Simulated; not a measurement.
## Run report: C$_{2}$H$_{10}$OSi, geometry relaxation (part 1 of 2)

System: C$_{2}$H$_{10}$OSi.
Method: RKS PBE0-D4/def2-TZVP.

The geometry is a transition state displaced along its imaginary mode. The reaction was set up to form Si1–O7 and H2–H6 and to break Si1–H2 and H6–O7 (atoms counted from 1 in the order of the input); sticks are drawn by distance alone. Figures and captions count atoms from 1; the log counts them from 0 in places.

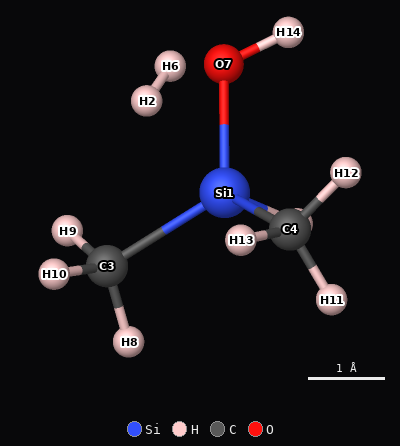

*The starting structure (ball-and-stick view, seen at an oblique angle; atoms are numbered from 1 in the order of the input).*

Bond lengths as drawn: C–H 1.09 to 1.10 Å, C–Si 1.88 to 1.89 Å, H–H 0.79 Å, H–O 0.96 Å, H–Si 1.47 Å and O–Si 1.82 Å.

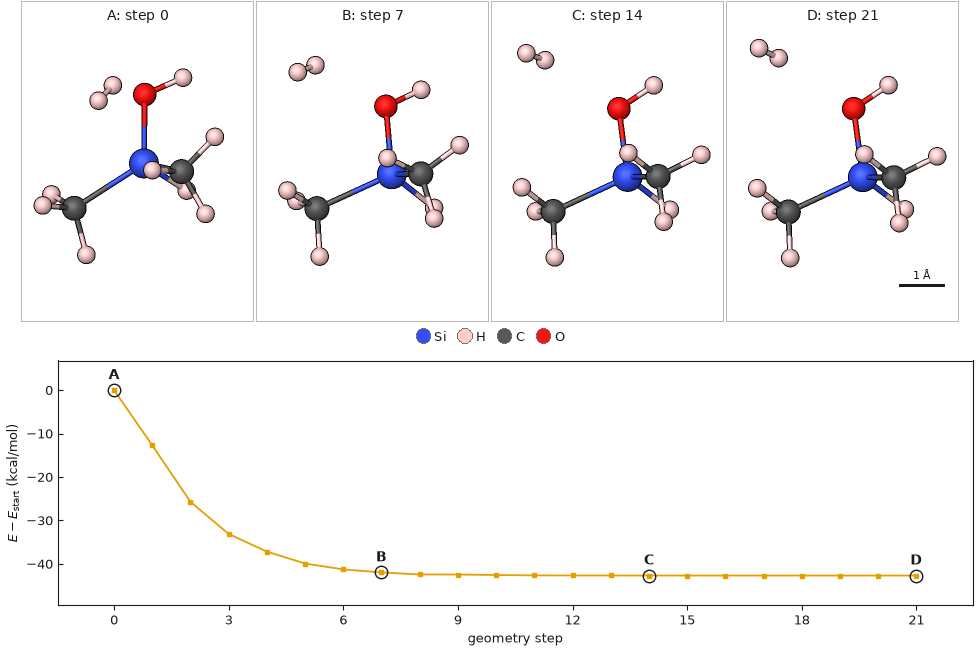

*Frames of the relaxation (ball-and-stick view, seen at a tilt) above the curves, on which the letters mark them (the first geometry is step 0 here and step 1 in the log).*

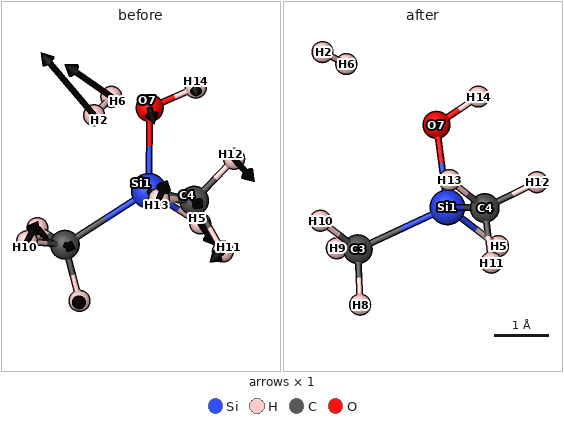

*Before (left) and after (right) the relaxation, at one scale (ball-and-stick view, seen at a tilt). The black arrows give the displacements, at true length.*

After 21 geometry steps the energy has fallen by 42.7 kcal/mol. The largest force component goes from 1.4 to 0.0013 eV/Å. The atom that moves furthest after the best rigid fit is H2 (1.65 Å). Largest moves by element: H 1.65 Å, Si 0.51 Å, O 0.36 Å, C 0.29 Å. Among the contacts that change: Si1–O7 1.823 → 1.658 Å, H2–H6 0.786 → 0.748 Å, Si1–H5 1.466 → 1.495 Å, Si1–C3 1.883 → 1.857 Å. Among the angles that change: H5–Si1–O7 91.4° → 109.4°, C4–Si1–O7 122.8° → 111.3°, C3–Si1–O7 114.1° → 105.7°. (Atoms are counted from 1 in the order of the input.)

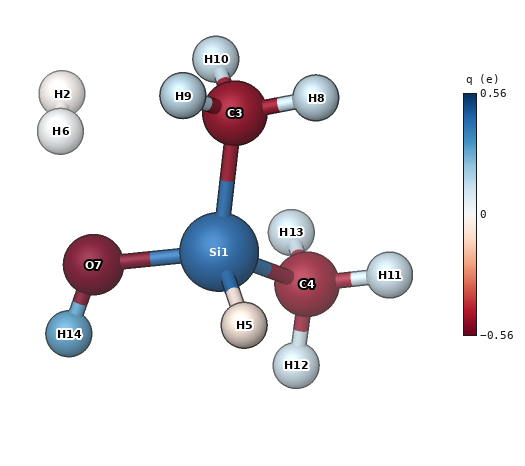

*Mulliken charges, as the colour of each atom (ball-and-stick view, seen at a tilt; atoms are numbered from 1 in the order of the input).*

By element: Si +0.45, H −0.06 to +0.32, C −0.49 and O −0.54 e.

The input that produced these results follows, with the program's output.

## Input
```yaml
crystal:
  periodic: [false, false, false]
  atoms:
    - {symbol: Si, position_ang: [-0.145005, 0.251541, 0.278849]}
    - {symbol: H, position_ang: [1.627246, -0.305483, -0.272362]}
    - {symbol: C, position_ang: [-0.534697, -1.516483, 0.796633]}
    - {symbol: C, position_ang: [-0.448057, 0.632259, -1.547576]}
    - {symbol: H, position_ang: [-1.158483, 1.072155, 0.948878]}
    - {symbol: H, position_ang: [1.764573, 0.238223, 0.278382]}
    - {symbol: O, position_ang: [1.190020, 1.033258, 1.243312]}
    - {symbol: H, position_ang: [-1.624101, -1.637971, 0.841394]}
    - {symbol: H, position_ang: [-0.155595, -1.692488, 1.805868]}
    - {symbol: H, position_ang: [-0.133102, -2.295078, 0.146058]}
    - {symbol: H, position_ang: [-1.526455, 0.760482, -1.702980]}
    - {symbol: H, position_ang: [0.020380, 1.583786, -1.814354]}
    - {symbol: H, position_ang: [-0.087335, -0.121016, -2.250572]}
    - {symbol: H, position_ang: [1.210612, 1.996814, 1.248570]}
basis:
  gaussian: {orbitals: def2-TZVP}
hamiltonian: {xc: pbe0, dispersion: d4}
relax: {f_tol: 0.005, max_steps: 200}
```

Launched with:
```bash
dft run in.yaml --threads 8 --pin off --events-out ev --progress --plain --max-ram 19148MiB
```

## What the program printed
```
Functional definition: PBE0
  name "PBE0"
  cite "Adamo & Barone, J. Chem. Phys. 110, 6158 (1999) doi:10.1063/1.478522"
  cite "Perdew, Burke & Ernzerhof, Phys. Rev. Lett. 77, 3865 (1996) doi:10.1103/PhysRevLett.77.3865"
  parent pbe
  parameter a = 0.25
  parameter kappa = 0.804
  parameter beta = 0.06672455060314922
  exchange = (1 - a)*pbe_x(kappa = kappa, mu = beta*pi^2/3) + a*exact_x
  correlation = pbe_c(beta = beta)
1219 factors; their error is unknown
mean field evaluation 1: about -12142.6807 eV, gradient 7.8e1 eV
mean field evaluation 2: about -12134.2188 eV, gradient 1.0e2 eV
mean field evaluation 4: about -12154.7723 eV, gradient 4.3e0 eV
mean field evaluation 8: about -12154.8148 eV, gradient 2.6e-2 eV
mean field evaluation 16: about -12154.8412 eV, gradient 3.2e-5 eV
mean field -12154.84124047 eV, -446.6821767401 hartree, gradient 3.2e-5 eV, S^2 0.000000; 0 other end points of the search recorded, 0 dependent functions left out
the calculation of the forces begins
reference -12154.84127318 eV, -446.6821779421 hartree; 22, 22 occupied and 168, 168 virtual orbitals, 1219 factors
relax step   1: F+E_penalty+E_count = -12155.05265306 eV  Δ(F+E_penalty+E_count) = +0.000e0 eV  max|allowed force component| = 1.399e0 eV/Å  Δτ_max = 0.0000 Å  (26 SCF iters, accepted)
these checks for a lower state are left out or cut short: starts, cluster_reference, orbital_swaps, neighbouring_geometries, increment
1219 factors; their error is unknown
mean field -12155.38654376 eV, -446.7022162663 hartree, gradient 1.0e-5 eV, S^2 0.000000; 0 other end points of the search recorded, 0 dependent functions left out
[... from here on the field's lines of each further geometry are left out, up to the last ...]
relax step   2: F+E_penalty+E_count = -12155.60344104 eV  Δ(F+E_penalty+E_count) = -5.508e-1 eV  max|allowed force component| = 1.535e0 eV/Å  Δτ_max = 0.1948 Å  (30 SCF iters, accepted)
relax step   3: F+E_penalty+E_count = -12156.16742274 eV  Δ(F+E_penalty+E_count) = -5.640e-1 eV  max|allowed force component| = 1.643e0 eV/Å  Δτ_max = 0.1930 Å  (28 SCF iters, accepted)
relax step   4: F+E_penalty+E_count = -12156.48826392 eV  Δ(F+E_penalty+E_count) = -3.208e-1 eV  max|allowed force component| = 1.305e0 eV/Å  Δτ_max = 0.1947 Å  (29 SCF iters, accepted)
relax step   5: F+E_penalty+E_count = -12156.66438523 eV  Δ(F+E_penalty+E_count) = -1.761e-1 eV  max|allowed force component| = 1.002e0 eV/Å  Δτ_max = 0.2000 Å  (30 SCF iters, accepted)
relax step   6: F+E_penalty+E_count = -12156.78309003 eV  Δ(F+E_penalty+E_count) = -1.187e-1 eV  max|allowed force component| = 4.506e-1 eV/Å  Δτ_max = 0.1950 Å  (29 SCF iters, accepted)
relax step   7: F+E_penalty+E_count = -12156.84186443 eV  Δ(F+E_penalty+E_count) = -5.877e-2 eV  max|allowed force component| = 2.490e-1 eV/Å  Δτ_max = 0.2000 Å  (27 SCF iters, accepted)
relax step   8: F+E_penalty+E_count = -12156.87162680 eV  Δ(F+E_penalty+E_count) = -2.976e-2 eV  max|allowed force component| = 9.584e-2 eV/Å  Δτ_max = 0.1997 Å  (29 SCF iters, accepted)
relax step   9: F+E_penalty+E_count = -12156.89251913 eV  Δ(F+E_penalty+E_count) = -2.089e-2 eV  max|allowed force component| = 1.621e-1 eV/Å  Δτ_max = 0.1999 Å  (27 SCF iters, accepted)
relax step  10: F+E_penalty+E_count = -12156.89284131 eV  Δ(F+E_penalty+E_count) = -3.222e-4 eV  max|allowed force component| = 2.143e-1 eV/Å  Δτ_max = 0.1696 Å  (29 SCF iters, accepted)
relax step  11: F+E_penalty+E_count = -12156.89773911 eV  Δ(F+E_penalty+E_count) = -4.898e-3 eV  max|allowed force component| = 2.513e-1 eV/Å  Δτ_max = 0.1044 Å  (29 SCF iters, accepted)
relax step  12: F+E_penalty+E_count = -12156.90151857 eV  Δ(F+E_penalty+E_count) = -3.779e-3 eV  max|allowed force component| = 9.121e-2 eV/Å  Δτ_max = 0.0740 Å  (29 SCF iters, accepted)
relax step  13: F+E_penalty+E_count = -12156.90234349 eV  Δ(F+E_penalty+E_count) = -8.249e-4 eV  max|allowed force component| = 2.261e-2 eV/Å  Δτ_max = 0.0270 Å  (30 SCF iters, accepted)
relax step  14: F+E_penalty+E_count = -12156.90262963 eV  Δ(F+E_penalty+E_count) = -2.861e-4 eV  max|allowed force component| = 2.748e-2 eV/Å  Δτ_max = 0.0324 Å  (29 SCF iters, accepted)
relax step  15: F+E_penalty+E_count = -12156.90287836 eV  Δ(F+E_penalty+E_count) = -2.487e-4 eV  max|allowed force component| = 6.738e-2 eV/Å  Δτ_max = 0.0528 Å  (29 SCF iters, accepted)
relax step  16: F+E_penalty+E_count = -12156.90305700 eV  Δ(F+E_penalty+E_count) = -1.786e-4 eV  max|allowed force component| = 1.910e-2 eV/Å  Δτ_max = 0.0412 Å  (30 SCF iters, accepted)
relax step  17: F+E_penalty+E_count = -12156.90315440 eV  Δ(F+E_penalty+E_count) = -9.740e-5 eV  max|allowed force component| = 2.131e-2 eV/Å  Δτ_max = 0.0449 Å  (30 SCF iters, accepted)
relax step  18: F+E_penalty+E_count = -12156.90319282 eV  Δ(F+E_penalty+E_count) = -3.842e-5 eV  max|allowed force component| = 1.292e-2 eV/Å  Δτ_max = 0.0137 Å  (31 SCF iters, accepted)
relax step  19: F+E_penalty+E_count = -12156.90322308 eV  Δ(F+E_penalty+E_count) = -3.027e-5 eV  max|allowed force component| = 3.661e-3 eV/Å  Δτ_max = 0.0195 Å  (31 SCF iters, accepted)
relax step  20: F+E_penalty+E_count = -12156.90322798 eV  Δ(F+E_penalty+E_count) = -4.900e-6 eV  max|allowed force component| = 2.711e-3 eV/Å  Δτ_max = 0.0094 Å  (23 SCF iters, accepted)
relax step  21: F+E_penalty+E_count = -12156.90323112 eV  Δ(F+E_penalty+E_count) = -3.143e-6 eV  max|allowed force component| = 1.191e-3 eV/Å  Δτ_max = 0.0091 Å  (23 SCF iters, accepted)
the calculation of the forces begins
reference -12156.70067821 eV, -446.7505098166 hartree; 22, 22 occupied and 168, 168 virtual orbitals, 1219 factors
relax step  22: F+E_penalty+E_count = -12156.90323320 eV  Δ(F+E_penalty+E_count) = -2.075e-6 eV  max|allowed force component| = 1.315e-3 eV/Å  Δτ_max = 0.0056 Å  (21 SCF iters, accepted)
1219 factors; their error is unknown
mean field -12156.70064248 eV, -446.7505085033 hartree, gradient 2.3e-5 eV, S^2 0.000000; 1 other end points of the search recorded, 0 dependent functions left out
the calculation of the forces begins
reference -12156.70067821 eV, -446.7505098166 hartree; 22, 22 occupied and 168, 168 virtual orbitals, 1219 factors
Total energy: -12156.90326894 eV, -446.7579548884 hartree
Atom 0 at    -0.543527     0.480011     0.474418 Å, force    -0.001315     0.000370    -0.000741 eV/Å
Atom 1 at     3.098571    -0.964921    -0.673324 Å, force     0.000138    -0.000490    -0.000299 eV/Å
Atom 2 at    -0.709767    -1.325489     0.877639 Å, force     0.000724    -0.000724     0.000416 eV/Å
Atom 3 at    -0.677962     0.796255    -1.359481 Å, force     0.000992    -0.001070     0.000440 eV/Å
Atom 4 at    -1.609782     1.267265     1.165938 Å, force     0.000505    -0.000599    -0.000283 eV/Å
Atom 5 at     2.698931    -0.529354    -0.215037 Å, force    -0.000284     0.000312     0.000393 eV/Å
Atom 6 at     0.941042     0.934271     1.055566 Å, force     0.000086     0.000099    -0.000034 eV/Å
Atom 7 at    -1.677562    -1.710494     0.546035 Å, force     0.000415     0.000154    -0.000104 eV/Å
Atom 8 at    -0.627549    -1.492475     1.953817 Å, force    -0.000005     0.000158    -0.000553 eV/Å
Atom 9 at     0.074449    -1.904532     0.383226 Å, force    -0.000793     0.000495     0.000188 eV/Å
Atom 10 at    -1.657923     0.485977    -1.733444 Å, force     0.000307     0.000003     0.000113 eV/Å
Atom 11 at    -0.557541     1.857616    -1.592646 Å, force     0.000098     0.000404    -0.000155 eV/Å
Atom 12 at     0.087106     0.240342    -1.907897 Å, force    -0.001181     0.000488     0.000383 eV/Å
Atom 13 at     1.161517     1.865528     1.025292 Å, force     0.000312     0.000399     0.000235 eV/Å
Dipole moment:    -0.086864     0.158043    -0.147961 e Å
```

## Trajectory as extended XYZ (Å, eV, eV/Å), 22 frames, from step=1 to step=22
```
14
Properties=species:S:1:pos:R:3:forces:R:3 step=1 energy=-12155.05265
Si   -0.1450    0.2515    0.2788    0.1956   0.6598   0.8416
H     1.6272   -0.3055   -0.2724    0.3871  -1.3989  -1.3470
C    -0.5347   -1.5165    0.7966    0.1567   0.1956   0.0294
C    -0.4481    0.6323   -1.5476    0.2272   0.0499   0.1605
H    -1.1585    1.0722    0.9489   -0.6401   0.2485   0.1651
H     1.7646    0.2382    0.2784    0.9158  -0.3940  -0.4506
O     1.1900    1.0333    1.2433   -1.3591   0.5915   0.2850
H    -1.6241   -1.6380    0.8414    0.1098   0.1091  -0.0586
H    -0.1556   -1.6925    1.8059    0.0325  -0.0020   0.0330
H    -0.1331   -2.2951    0.1461    0.0855   0.0981  -0.0552
H    -1.5265    0.7605   -1.7030    0.1073  -0.0580   0.1295
H     0.0204    1.5838   -1.8144    0.0226   0.0278  -0.0219
H    -0.0873   -0.1210   -2.2506    0.0728  -0.0381   0.1048
H     1.2106    1.9968    1.2486   -0.3136  -0.0894   0.1842
14
Properties=species:S:1:pos:R:3:forces:R:3 step=2 energy=-12155.60344
Si   -0.2113    0.3032    0.3232    0.4429   0.7509   0.9401
H     1.6398   -0.4528   -0.3992    0.5622   0.3166   0.3208
C    -0.5114   -1.4801    0.8157    0.0152   0.1623  -0.0135
C    -0.4191    0.6521   -1.5150    0.0488   0.0214   0.1513
H    -1.2829    1.1068    0.9731   -0.2118   0.0379   0.0065
H     1.7510    0.1478    0.1692    0.7076  -1.5353  -1.5094
O     1.1612    1.0237    1.2168   -1.5026   0.3139  -0.1259
H    -1.5958   -1.6343    0.8385    0.0533  -0.0273  -0.0079
H    -0.1341   -1.6656    1.8246    0.0101   0.0245  -0.0140
H    -0.0699   -2.2195    0.1424    0.0176   0.1307   0.0155
H    -1.4943    0.7533   -1.6990    0.0467  -0.0113  -0.0222
H     0.0452    1.6025   -1.7949    0.0025  -0.0163   0.0239
H    -0.0228   -0.1238   -2.1756    0.0118   0.0351   0.1308
H     1.1445    1.9866    1.2804   -0.2042  -0.2032   0.1041
14
Properties=species:S:1:pos:R:3:forces:R:3 step=3 energy=-12156.16742
Si   -0.2649    0.3598    0.3745    0.2300   0.0949   0.2129
H     1.7654   -0.5653   -0.4932    0.5054   0.8497   0.8053
C    -0.5107   -1.4405    0.8290    0.0186   0.0751  -0.0373
C    -0.4161    0.6694   -1.4762    0.0246  -0.0321   0.0794
H    -1.3536    1.1272    0.9860   -0.5090   0.2410   0.1738
H     1.8488    0.0325    0.0634    0.4599  -1.6429  -1.5440
O     1.0816    1.0229    1.1841   -0.6955   0.3013   0.0065
H    -1.5889   -1.6340    0.8406    0.0456  -0.0291  -0.0031
H    -0.1300   -1.6435    1.8329   -0.0003   0.0312   0.0023
H    -0.0447   -2.1516    0.1390   -0.0143   0.1688   0.0487
H    -1.4854    0.7559   -1.6985    0.0375  -0.0084  -0.0303
H     0.0516    1.6122   -1.7737    0.0016   0.0045   0.0440
H     0.0014   -0.1222   -2.1070   -0.0160   0.0685   0.1560
H     1.0456    1.9771    1.2991   -0.0881  -0.1223   0.0857
14
Properties=species:S:1:pos:R:3:forces:R:3 step=4 energy=-12156.48826
Si   -0.2956    0.3907    0.4034   -1.3046   0.3645   0.2379
H     1.8855   -0.6330   -0.5515    0.3181   0.1827   0.1829
C    -0.5123   -1.4188    0.8351   -0.0162   0.0573   0.0205
C    -0.4175    0.6769   -1.4539   -0.0418   0.0173   0.0645
H    -1.4783    1.1845    1.0277    0.5622  -0.4759  -0.3863
H     1.9772   -0.0788   -0.0315    0.3012  -0.6522  -0.6016
O     1.0239    1.0332    1.1743    0.0804   0.2090   0.1603
H    -1.5855   -1.6388    0.8404    0.0475  -0.0009  -0.0047
H    -0.1301   -1.6327    1.8359   -0.0037   0.0382   0.0161
H    -0.0349   -2.1137    0.1377    0.0155   0.1653   0.0142
H    -1.4820    0.7552   -1.7028    0.0468  -0.0089  -0.0052
H     0.0520    1.6157   -1.7597    0.0026   0.0222   0.0550
H     0.0098   -0.1198   -2.0698    0.0179   0.0235   0.1570
H     0.9877    1.9794    1.3147   -0.0259   0.0578   0.0894
14
Properties=species:S:1:pos:R:3:forces:R:3 step=5 energy=-12156.66439
Si   -0.4147    0.4521    0.4469    0.1111  -0.4061  -0.3793
H     2.0710   -0.6951   -0.5934    0.2453  -0.0113  -0.0076
C    -0.5432   -1.3680    0.8197   -0.2196  -0.0303   0.1548
C    -0.4583    0.6678   -1.4119   -0.2132   0.1552  -0.0025
H    -1.5535    1.2185    1.0572    0.1419  -0.0648  -0.0361
H     2.1400   -0.1475   -0.0811    0.1531  -0.3177  -0.2914
O     1.0065    0.9980    1.1071   -0.2475   1.0016   0.4753
H    -1.6029   -1.6458    0.7894    0.0681  -0.1139   0.0137
H    -0.1663   -1.5848    1.8215   -0.0375  -0.0391   0.0243
H    -0.0032   -2.0000    0.1048   -0.0601   0.2128   0.0874
H    -1.5124    0.6977   -1.7111    0.0723  -0.0040  -0.1418
H     0.0025    1.6097   -1.7200   -0.0435   0.0260  -0.0254
H     0.0351   -0.1438   -1.9598   -0.0713   0.1150   0.2008
H     0.9993    1.9412    1.3308    0.1007  -0.5232  -0.0723
14
Properties=species:S:1:pos:R:3:forces:R:3 step=6 energy=-12156.78309
Si   -0.4268    0.4493    0.4459    0.4506  -0.1031  -0.0801
H     2.2199   -0.7861   -0.6806    0.1015  -0.1765  -0.1639
C    -0.5648   -1.3656    0.8498   -0.0556  -0.0046   0.0487
C    -0.4758    0.6972   -1.4105   -0.0663   0.0365   0.0163
H    -1.5596    1.1922    1.0332   -0.2590   0.1497   0.1305
H     2.2466   -0.2472   -0.1703    0.0828   0.0656   0.0704
O     0.9626    1.0503    1.1609   -0.3450  -0.1193  -0.1552
H    -1.6174   -1.6651    0.7964    0.0604  -0.0168  -0.0068
H    -0.2080   -1.5749    1.8609   -0.0234   0.0152   0.0050
H    -0.0015   -1.9930    0.1529   -0.0101   0.0886   0.0428
H    -1.5229    0.7017   -1.7345    0.0656  -0.0132  -0.0281
H    -0.0339    1.6513   -1.7097   -0.0278   0.0121   0.0240
H     0.0438   -0.0969   -1.9546   -0.0125   0.0516   0.0814
H     0.9378    1.9867    1.3603    0.0387   0.0142   0.0149
```

Cost: a run of the PBE0-D4/def2-TZVP calculation behind this (14 atoms in its input) needed 67 s of wall time on 8 threads of Intel Xeon at 2.5 GHz. The host was shared, and the program was a development build.
